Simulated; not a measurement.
Consider CrTe, space group P6_3/mmc.

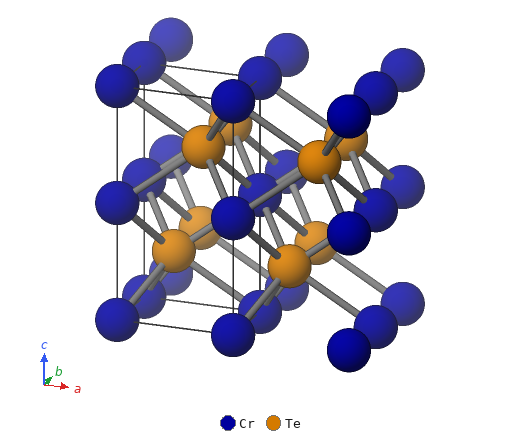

The structure (chromium blue, tellurium orange). Bonds to atoms that aren't drawn are left out. 2×2×1 cells are drawn. Some periodic images of atoms are drawn too.

It takes space group P6_3/mmc (No. 194, hexagonal). Conventional cell: a = 3.981 Å, b = 3.981 Å, c = 6.211 Å, α = 90.00°, β = 90.00°, γ = 120.00°. Nearest to Cr lie 6 Te at 2.77 Å and 2 Cr at 3.11 Å. Nearest to Te lie 6 Cr at 2.77 Å. Farther neighbours and most contacts between anions are not listed.

```xyz
4
Lattice="3.9810 0.0000 0.0000 -1.9905 3.4476 0.0000 0.0000 0.0000 6.2110" Properties=species:S:1:pos:R:3 pbc="T T T"
Cr    0.0000    0.0000    0.0000
Cr    0.0000    0.0000    3.1055
Te    0.0000    2.2984    1.5528
Te    1.9905    1.1492    4.6583
```

Level of theory: PBE with U = 3.5 eV on Cr d; plane-wave spin-polarised DFT, collinear, PAW, exchange couplings from one run's states; PAW set soft_1. Run with cutoff 420 eV, 8×8×4 k-mesh, Fermi-Dirac occupations, smearing width 0.05 eV, search for lower states off, 10×10×6 mesh for the sums, bands up to c60, PAW set soft 1, starting moments 3.9 3.9 0 0 μB. The run is spin-polarised. Functional: PBE with U = 3.5 eV on Cr d. Couplings at constrained moments. The cell is a database entry; whether it is the phase that this substance takes at low temperature was not checked, so the results belong to this structure alone. The program's own search for lower states was off in the run that this rests on. This state has no gap, for one spin at least.

Adiabatic magnons with no anisotropy gap and no damping.

Predict the magnon branches.

Without anisotropy a common turn of all spins costs nothing, so the lowest branch starts at zero at Γ. It rises as q², as in a ferromagnet. The highest branch reaches 156 meV on this path, at K. No branch goes negative on this path.

The magnon branches at the labelled points (meV):

| point | branch 1 | branch 2 |
| --- | --- | --- |
| Γ | 0.0 | 105.7 |
| M | 54.3 | 154.5 |
| K | 46.7 | 156.5 |
| Γ | 0.0 | 105.7 |
| A | 106.9 | 106.9 |
| L | 100.6 | 100.6 |
| H | 114.1 | 114.1 |

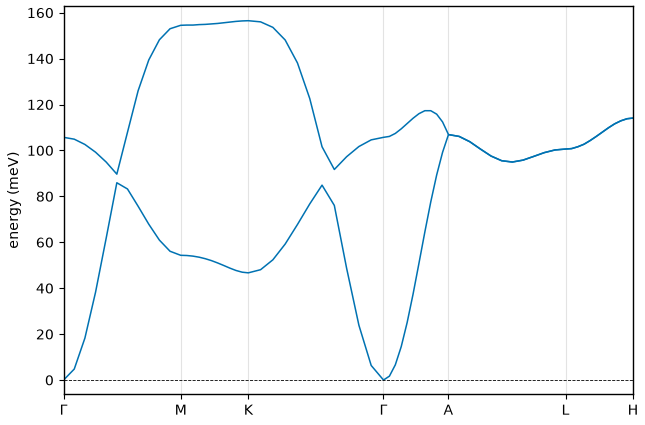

Magnon branches along the path.

Run time: 15 min on 4 threads of Arm Neoverse N1, shared host (SCF, exchange couplings and bands, from a saved state, PBE+U, spin-polarised, CrTe, 4 atoms, k-mesh 8×8×4, cutoff 420 eV). The earlier runs whose files it reads are not counted.

[Logs and program files are shortened in this print: banners, set-up blocks, solver, clock and traceback lines can be left out without a mark of their own.]

[Logs are printed without paths, hosts, clocks, repeated set-up lines and the standing remarks that a program may print on its own settings, such as how far it seeks lower states.]

[Hosts, paths, dates, database ids (printed as entryN), source tags and the programs' standing remarks are cut or masked in the printed files.]

[Where a cell is said to come from a database of computed structures, the database is the Materials Project.]
